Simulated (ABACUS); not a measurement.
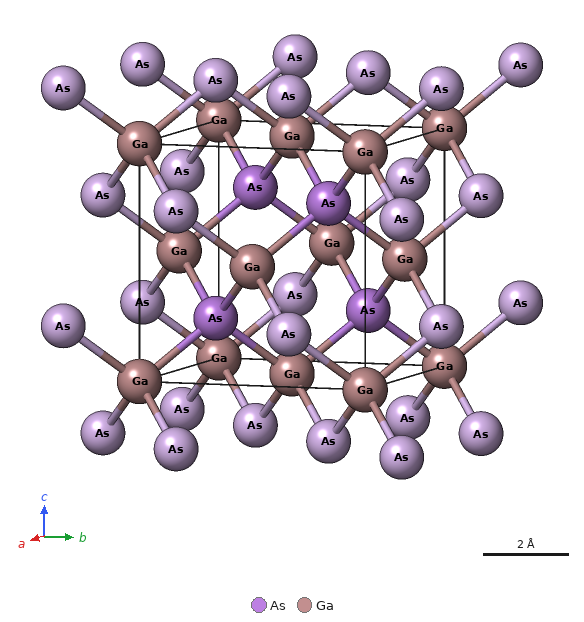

Fig. 1: The structure as given in the input (ball-and-stick view of the cell 4 times as large as that of the calculation, set on its symmetry axes, seen slightly off an axis; neighbours outside the cell are drawn fainter).

## Band-structure run, with input and output: GaAs

GaAs (F-43m, 2 atoms in the cell), computed with Kohn-Sham DFT of a periodic cell, TM, SG15 ONCV 1.2 PBE, no spin polarisation (ABACUS 3.10.1).

The structure derives from an entry of the Crystallography Open Database. It belongs to a series of runs on one base structure; here: bands on the converged density.

Input file
```
INPUT_PARAMETERS
suffix              GaAs
calculation         nscf
basis_type          pw
pseudo_dir          ./
symmetry            -1
dft_functional      MGGA_X_TM+MGGA_C_TM
ecutwfc             97.0
pseudo_rcut         10
nspin               1
nbands              19
ks_solver           dav
smearing_method     fd
smearing_sigma      0.00367493
scf_thr             1e-08
scf_nmax            100
mixing_type         broyden
mixing_beta         0.7
mixing_tau          1
init_chg            file
pw_diag_thr         1e-07
out_band            1
kpar                4
```

File STRU
```
ATOMIC_SPECIES
As 74.9216 As_ONCV_PBE-1.2.upf
Ga 69.7230 Ga_ONCV_PBE-1.2.upf

LATTICE_CONSTANT
1.8897261246

LATTICE_VECTORS
0.0000000000 2.8268500000 2.8268500000
2.8268500000 0.0000000000 2.8268500000
2.8268500000 2.8268500000 0.0000000000

ATOMIC_POSITIONS
Direct

As
0.0
1
0.2500000000 0.2500000000 0.2500000000 1 1 1

Ga
0.0
1
0.0000000000 0.0000000000 0.0000000000 1 1 1
```

File KPT
```
K_POINTS
12
Line
0.00000000 0.00000000 0.00000000 10 // G
0.50000000 0.00000000 0.50000000 10 // X
0.50000000 0.25000000 0.75000000 10 // W
0.37500000 0.37500000 0.75000000 10 // K
0.00000000 0.00000000 0.00000000 10 // G
0.50000000 0.50000000 0.50000000 10 // L
0.62500000 0.25000000 0.62500000 10 // U
0.50000000 0.25000000 0.75000000 10 // W
0.50000000 0.50000000 0.50000000 10 // L
0.37500000 0.37500000 0.75000000 1 // K
0.62500000 0.25000000 0.62500000 10 // U
0.50000000 0.00000000 0.50000000 1 // X
```

Launched with:
```bash
OMP_NUM_THREADS=1 mpirun -np 4 abacus > log
```

Log
```
ABACUS v3.10.1

               Atomic-orbital Based Ab-initio Computation at UStc

 ------------------------------------------------------------------------------------

 READING GENERAL INFORMATION
                           global_out_dir = OUT.GaAs/
                           global_in_card = INPUT
                               pseudo_dir = ./
                              orbital_dir =
                                    DSIZE = 4
                                    GSIZE = 1

 READING UNITCELL INFORMATION
                                    ntype = 2
                  lattice constant (Bohr) = 1.88973
              lattice constant (Angstrom) = 1

 READING ATOM TYPE 1
                               atom label = As
                      L=0, number of zeta = 1
                      L=1, number of zeta = 1
                      L=2, number of zeta = 1
             number of atom for this type = 1

 READING ATOM TYPE 2
                               atom label = Ga
                      L=0, number of zeta = 1
                      L=1, number of zeta = 1
                      L=2, number of zeta = 1
             number of atom for this type = 1

                        TOTAL ATOM NUMBER = 2
DIRECT COORDINATES
    atom                   x                   y                   z     mag                  vx                  vy                  vz
taud_As1            0.2500000000        0.2500000000        0.2500000000  0.0000        0.0000000000        0.0000000000        0.0000000000
taud_Ga1            0.0000000000        0.0000000000        0.0000000000  0.0000        0.0000000000        0.0000000000        0.0000000000

                          Volume (Bohr^3) = 304.884
                             Volume (A^3) = 45.1791

 Lattice vectors: (Cartesian coordinate: in unit of a_0)
                   +0            +2.82685            +2.82685
             +2.82685                  +0            +2.82685
             +2.82685            +2.82685                  +0
 Reciprocal vectors: (Cartesian coordinate: in unit of 2 pi/a_0)
            -0.176875           +0.176875           +0.176875
            +0.176875           -0.176875           +0.176875
            +0.176875           +0.176875           -0.176875
 The esolver type has been set to : ksdft_pw

                PAO radial cut off (Bohr) = 10

 Read in pseudopotential file is As_ONCV_PBE-1.2.upf
                     pseudopotential type = NC
          exchange-correlation functional = PBE
                 nonlocal core correction = 0
                        valence electrons = 5
                                     lmax = 2
                           number of zeta = 0
                     number of projectors = 6
                           L of projector = 0
                           L of projector = 0
                           L of projector = 1
                           L of projector = 1
                           L of projector = 2
                           L of projector = 2
 XC functional updated to : MGGA_X_TM+MGGA_C_TM
          exchange-correlation functional = MGGA_X_TM+MGGA_C_TM
                PAO radial cut off (Bohr) = 10

 Read in pseudopotential file is Ga_ONCV_PBE-1.2.upf
                     pseudopotential type = NC
          exchange-correlation functional = PBE
                 nonlocal core correction = 0
                        valence electrons = 13
                                     lmax = 2
                           number of zeta = 0
                     number of projectors = 6
                           L of projector = 0
                           L of projector = 0
                           L of projector = 1
                           L of projector = 1
                           L of projector = 2
                           L of projector = 2
 XC functional updated to : MGGA_X_TM+MGGA_C_TM
          exchange-correlation functional = MGGA_X_TM+MGGA_C_TM
     initial pseudo atomic orbital number = 0

 SETUP THE ELECTRONS NUMBER
            electron number of element As = 5
      total electron number of element As = 5
            electron number of element Ga = 13
      total electron number of element Ga = 13
            AUTOSET number of electrons:  = 18
                           occupied bands = 9
                                   NBANDS = 19
                                   NLOCAL = 18

%%%%%%%%%%%%%%%%%%%%%%%%%%%%%%%%%%%%%%%%%%%%%%%%%%%%%%%%%%%%%%%%%%%%%%%%%%%%%%%%%%%%%%%%%%%%%%%%%%%%%%%%%%
 Warning: the number of valence electrons in pseudopotential > 3 for Ga: [Ar] 3d10 4s2 4p1
 Pseudopotentials with additional electrons can yield (more) accurate outcomes, but may be less efficient.
 If you're confident that your chosen pseudopotential is appropriate, you can safely ignore this warning.
%%%%%%%%%%%%%%%%%%%%%%%%%%%%%%%%%%%%%%%%%%%%%%%%%%%%%%%%%%%%%%%%%%%%%%%%%%%%%%%%%%%%%%%%%%%%%%%%%%%%%%%%%%

 SETUP THE PLANE WAVE BASIS
 energy cutoff for charge/potential (unit:Ry) = 388
            fft grid for charge/potential = [ 48, 48, 48 ]
                        fft grid division = [ 1, 1, 1 ]
        big fft grid for charge/potential = [ 48, 48, 48 ]
                                     nbxx = 110592
                                     nrxx = 110592

 SETUP PLANE WAVES FOR CHARGE/POTENTIAL
                    number of plane waves = 39237
                         number of sticks = 1519

 PARALLEL PW FOR CHARGE/POTENTIAL
     PROC   COLUMNS(POT)             PW
        1           1519          39237
 --------------- sum -------------------
        1           1519          39237
                            number of |g| = 376
                                  max |g| = 35.0391
                                  min |g| = 0

----------- Double Check Mixing Parameters Begin ------------
mixing_type: broyden
mixing_beta: 0.7
mixing_gg0: 1
mixing_gg0_min: 0.1
mixing_ndim: 8
----------- Double Check Mixing Parameters End ------------

 SETUP K-POINTS
                                    nspin = 1
                                   nkstot = 102
K-POINTS DIRECT COORDINATES
 KPOINTS    DIRECT_X    DIRECT_Y    DIRECT_Z  WEIGHT
       1  0.00000000  0.00000000  0.00000000  1.0000
       2  0.05000000  0.00000000  0.05000000  1.0000
       3  0.10000000  0.00000000  0.10000000  1.0000
       4  0.15000000  0.00000000  0.15000000  1.0000
       5  0.20000000  0.00000000  0.20000000  1.0000
       6  0.25000000  0.00000000  0.25000000  1.0000
       7  0.30000000  0.00000000  0.30000000  1.0000
       8  0.35000000  0.00000000  0.35000000  1.0000
       9  0.40000000  0.00000000  0.40000000  1.0000
      10  0.45000000  0.00000000  0.45000000  1.0000
      11  0.50000000  0.00000000  0.50000000  1.0000
      12  0.50000000  0.02500000  0.52500000  1.0000
      13  0.50000000  0.05000000  0.55000000  1.0000
      14  0.50000000  0.07500000  0.57500000  1.0000
      15  0.50000000  0.10000000  0.60000000  1.0000
      16  0.50000000  0.12500000  0.62500000  1.0000
      17  0.50000000  0.15000000  0.65000000  1.0000
      18  0.50000000  0.17500000  0.67500000  1.0000
      19  0.50000000  0.20000000  0.70000000  1.0000
      20  0.50000000  0.22500000  0.72500000  1.0000
      21  0.50000000  0.25000000  0.75000000  1.0000
      22  0.48750000  0.26250000  0.75000000  1.0000
      23  0.47500000  0.27500000  0.75000000  1.0000
      24  0.46250000  0.28750000  0.75000000  1.0000
      25  0.45000000  0.30000000  0.75000000  1.0000
      26  0.43750000  0.31250000  0.75000000  1.0000
      27  0.42500000  0.32500000  0.75000000  1.0000
      28  0.41250000  0.33750000  0.75000000  1.0000
      29  0.40000000  0.35000000  0.75000000  1.0000
      30  0.38750000  0.36250000  0.75000000  1.0000
[... 72 further k points ...]

           k-point number in this process = 26
       minimum distributed K point number = 25

[... K-POINTS CARTESIAN COORDINATES: 26 rows ...]

[... K-POINTS DIRECT COORDINATES: 26 rows ...]

 SETUP PLANE WAVES FOR WAVE FUNCTIONS
     energy cutoff for wavefunc (unit:Ry) = 97
              fft grid for wave functions = [ 48, 48, 48 ]
                    number of plane waves = 5961
                         number of sticks = 433

 PARALLEL PW FOR WAVE FUNCTIONS
     PROC   COLUMNS(POT)             PW
        1            433           5961
 --------------- sum -------------------
        1            433           5961

 SETUP NONLOCAL PSEUDOPOTENTIALS IN PLANE WAVE BASIS
 As non-local projectors:
 projector 1 L=0
 projector 2 L=0
 projector 3 L=1
 projector 4 L=1
 projector 5 L=2
 projector 6 L=2
 Ga non-local projectors:
 projector 1 L=0
 projector 2 L=0
 projector 3 L=1
 projector 4 L=1
 projector 5 L=2
 projector 6 L=2
      TOTAL NUMBER OF NONLOCAL PROJECTORS = 36

 Init Non-Local PseudoPotential table :
 Init Non-Local-Pseudopotential done.

                                     npwx = 4957

 -------------------------------------------
 NONSELF-CONSISTENT
 -------------------------------------------
                                 init_chg = file
 try to read charge from file
 Read in the charge density: OUT.GaAs//GaAs-CHARGE-DENSITY.restart
 try to read kinetic energy density from file
 Read in the kinetic energy density: OUT.GaAs//GaAs-TAU-DENSITY.restart

 PW ALGORITHM --------------- ION=   1  ELEC=   1--------------------------------

 k(1/102) Iter steps (avg)=11 threshold=1e-07
 k(2/102) Iter steps (avg)=12 threshold=1e-07
 k(3/102) Iter steps (avg)=12 threshold=1e-07
 k(4/102) Iter steps (avg)=12 threshold=1e-07
 k(5/102) Iter steps (avg)=12 threshold=1e-07
 k(6/102) Iter steps (avg)=13 threshold=1e-07
 k(7/102) Iter steps (avg)=14 threshold=1e-07
 k(8/102) Iter steps (avg)=19 threshold=1e-07
 k(9/102) Iter steps (avg)=20 threshold=1e-07
 k(10/102) Iter steps (avg)=16 threshold=1e-07
 k(11/102) Iter steps (avg)=15 threshold=1e-07
 k(12/102) Iter steps (avg)=14 threshold=1e-07
 k(13/102) Iter steps (avg)=15 threshold=1e-07
 k(14/102) Iter steps (avg)=16 threshold=1e-07
 k(15/102) Iter steps (avg)=17 threshold=1e-07
 k(16/102) Iter steps (avg)=21 threshold=1e-07
 k(17/102) Iter steps (avg)=20 threshold=1e-07
 k(18/102) Iter steps (avg)=21 threshold=1e-07
 k(19/102) Iter steps (avg)=22 threshold=1e-07
 k(20/102) Iter steps (avg)=19 threshold=1e-07
 k(21/102) Iter steps (avg)=20 threshold=1e-07
 k(22/102) Iter steps (avg)=18 threshold=1e-07
 k(23/102) Iter steps (avg)=18 threshold=1e-07
 k(24/102) Iter steps (avg)=17 threshold=1e-07
 k(25/102) Iter steps (avg)=16 threshold=1e-07
 k(26/102) Iter steps (avg)=15 threshold=1e-07
[... levels at 26 k points of this process ...]

 Density error is 0.00000000000
                          Error Threshold = 1.00000000000e-07
----------------------------------------------------------
     Energy           Rydberg                 eV
----------------------------------------------------------
 E_KohnSham     -143.6835318901      -1954.9147424697
 E_KS(sigma->0) -143.6835285063      -1954.9146964316
 E_Harris       -143.6835318901      -1954.9147424697
 E_band         -4.3609582639        -59.3338811292
 E_one_elec     -82.4813255926       -1122.2160066526
 E_Hartree      52.6663378146        716.5622870717
 E_xc           -20.8584220215       -283.7933907814
 E_Ewald        -93.0101153231       -1265.4675400312
 E_entropy(-TS) -0.0000067675        -0.0000920761
 E_descf        0.0000000000         0.0000000000
 E_exx          0.0000000000         0.0000000000
 E_Fermi        0.5528481502         7.5218849718
----------------------------------------------------------

 charge density convergence is achieved
 final etot is -1954.9147425 eV
 EFERMI = 7.5218849718 eV

 STATE ENERGY(eV) AND OCCUPATIONS    NSPIN == 1
 1/26 kpoint (Cartesian) = 0.0000 0.0000 0.0000 (4957 pws)
       1       -7.44037      0.0196078
       2       -7.44037      0.0196078
       3       -7.44037      0.0196078
       4       -7.36425      0.0196078
       5       -7.36425      0.0196078
       6       -5.59535      0.0196078
       7        7.16387      0.0195926
       8        7.16387      0.0195926
       9        7.16387      0.0195926
      10        7.81081    6.04653e-05
      11        10.9293    4.96511e-32
      12        10.9293    4.96511e-32
      13        10.9293    4.96511e-32
      14        14.3533    9.02156e-62
      15        17.3360    1.11667e-87
      16        17.3360    1.11667e-87
      17        18.4794        0.00000
      18        18.4794        0.00000
      19        18.4794        0.00000

 2/26 kpoint (Cartesian) = 0.0000 0.017688 0.0000 (4941 pws)
       1       -7.44455      0.0196078
       2       -7.43904      0.0196078
       3       -7.43904      0.0196078
       4       -7.36476      0.0196078
       5       -7.36390      0.0196078
       6       -5.55541      0.0196078
       7        6.52338      0.0196078
       8        7.03343      0.0196067
       9        7.03343      0.0196067
      10        8.44489    1.88489e-10
      11        10.7690    1.22468e-30
      12        11.1093    1.35727e-33
      13        11.1093    1.35727e-33
      14        14.6018    6.26764e-64
      15        16.6087    2.32018e-81
      16        17.3772    4.90104e-88
      17        18.5644        0.00000
      18        18.5644        0.00000
      19        18.9349        0.00000

 3/26 kpoint (Cartesian) = 0.0000 0.035375 0.0000 (4933 pws)
       1       -7.45661      0.0196078
       2       -7.43552      0.0196078
       3       -7.43552      0.0196078
       4       -7.36584      0.0196078
       5       -7.36303      0.0196078
       6       -5.43709      0.0196078
       7        5.65398      0.0196078
       8        6.70559      0.0196078
       9        6.70559      0.0196078
      10        9.26390    1.45026e-17
      11        10.4042    1.80865e-27
      12        11.5847    1.00731e-37
      13        11.5847    1.00731e-37
      14        15.1883    5.03905e-69
      15        15.6182    9.31284e-73
      16        17.5007    4.14731e-89
      17        18.8199        0.00000
      18        18.8199        0.00000
      19        19.3833        0.00000

 4/26 kpoint (Cartesian) = 0.0000 0.053063 0.0000 (4909 pws)
       1       -7.47353      0.0196078
       2       -7.42983      0.0196078
       3       -7.42983      0.0196078
       4       -7.36829      0.0196078
       5       -7.36145      0.0196078
       6       -5.24449      0.0196078
       7        4.78588      0.0196078
       8        6.29006      0.0196078
       9        6.29006      0.0196078
      10        9.75465    7.92333e-22
      11        10.1896    1.31994e-25
      12        12.2432    1.92240e-43
      13        12.2432    1.92240e-43
      14        14.6754    1.43756e-64
      15        16.1613    1.78432e-77
      16        17.7063        0.00000
      17        19.2479        0.00000
      18        19.2479        0.00000
      19        19.7937        0.00000

 5/26 kpoint (Cartesian) = 0.0000 0.070750 0.0000 (4909 pws)
       1       -7.49271      0.0196078
       2       -7.42279      0.0196078
       3       -7.42279      0.0196078
       4       -7.37191      0.0196078
       5       -7.35952      0.0196078
       6       -4.98379      0.0196078
       7        3.93695      0.0196078
       8        5.86280      0.0196078
       9        5.86280      0.0196078
      10        9.44346    3.99827e-19
      11        10.4828    3.75510e-28
      12        13.0051    4.63010e-50
      13        13.0051    4.63010e-50
      14        14.2896    3.22773e-61
      15        17.1607    3.72391e-86
      16        17.9936        0.00000
      17        19.8499        0.00000
      18        19.8499        0.00000
      19        20.2923        0.00000

 6/26 kpoint (Cartesian) = 0.0000 0.088438 0.0000 (4953 pws)
       1       -7.51193      0.0196078
       2       -7.41520      0.0196078
       3       -7.41520      0.0196078
       4       -7.37618      0.0196078
       5       -7.35764      0.0196078
       6       -4.66340      0.0196078
       7        3.11604      0.0196078
       8        5.46554      0.0196078
       9        5.46554      0.0196078
      10        9.08899    4.79411e-16
      11        10.4074    1.69357e-27
      12        13.8253    3.48333e-57
      13        13.8253    3.48332e-57
      14        14.5166    3.44506e-63
      15        18.2220        0.00000
      16        18.3616        0.00000
      17        20.6259        0.00000
      18        20.6259        0.00000
      19        20.9296        0.00000

[... levels at 20 further k points ...]

 --------------------------------------------
 !FINAL_ETOT_IS -1954.914742469708 eV
 --------------------------------------------

 Output bands in file: OUT.GaAs/BANDS_1.dat
```

Standard output
```
ABACUS v3.10.1

               Atomic-orbital Based Ab-initio Computation at UStc

 dft_functional readin is: MGGA_X_TM+MGGA_C_TM
 dft_functional in pseudopot file is: PBE
 Please make sure this is what you need
 dft_functional readin is: MGGA_X_TM+MGGA_C_TM
 dft_functional in pseudopot file is: PBE
 Please make sure this is what you need

%%%%%%%%%%%%%%%%%%%%%%%%%%%%%%%%%%%%%%%%%%%%%%%%%%%%%%%%%%%%%%%%%%%%%%%%%%%%%%%%%%%%%%%%%%%%%%%%%%%%%%%%%
 Warning: the number of valence electrons in pseudopotential > 3 for Ga: [Ar] 3d10 4s2 4p1
 Pseudopotentials with additional electrons can yield (more) accurate outcomes, but may be less efficient.
 If you're confident that your chosen pseudopotential is appropriate, you can safely ignore this warning.
%%%%%%%%%%%%%%%%%%%%%%%%%%%%%%%%%%%%%%%%%%%%%%%%%%%%%%%%%%%%%%%%%%%%%%%%%%%%%%%%%%%%%%%%%%%%%%%%%%%%%%%%%

 UNIFORM GRID DIM        : 48 * 48 * 48
 UNIFORM GRID DIM(BIG)   : 48 * 48 * 48
func,idMGGA_X_TM 540
func,idMGGA_C_TM 251
 ---------------------------------------------------------
 ---------------------------------------------------------
 SPIN    KPOINTS         PROCESSORS  THREADS
 1       102             4           4
 ---------------------------------------------------------
 Use plane wave basis
 ---------------------------------------------------------
 ELEMENT NATOM       XC
 As      1
 Ga      1
 ---------------------------------------------------------
 Initial plane wave basis and FFT box
 ---------------------------------------------------------
 -------------------------------------------
 NONSELF-CONSISTENT :
 -------------------------------------------
 START CHARGE      : file
 ITER       ETOT/eV          EDIFF/eV         DRHO         DKIN     TIME/s
 DA1     -1.95491474e+03   0.00000000e+00   0.0000e+00   0.0000e+00  45.10
```

Results in brief

```json
{"quantity": "outcome", "value": "converged"}
{"quantity": "space group (tolerance 0.01 Å)", "value": "F-43m (216)"}
{"quantity": "electrons treated", "value": "18"}
{"quantity": "Fermi energy of the self-consistent step", "value": "7.515 eV"}
{"quantity": "gap on the band path", "value": "0.65 eV"}
{"quantity": "hardware", "value": "4 threads of Intel Xeon (Sapphire Rapids), 16 GiB of memory available, shared host"}
{"quantity": "wall time", "value": "46 s (CPU time 3 min)"}
{"quantity": "peak memory", "value": "0.52 GiB"}
```
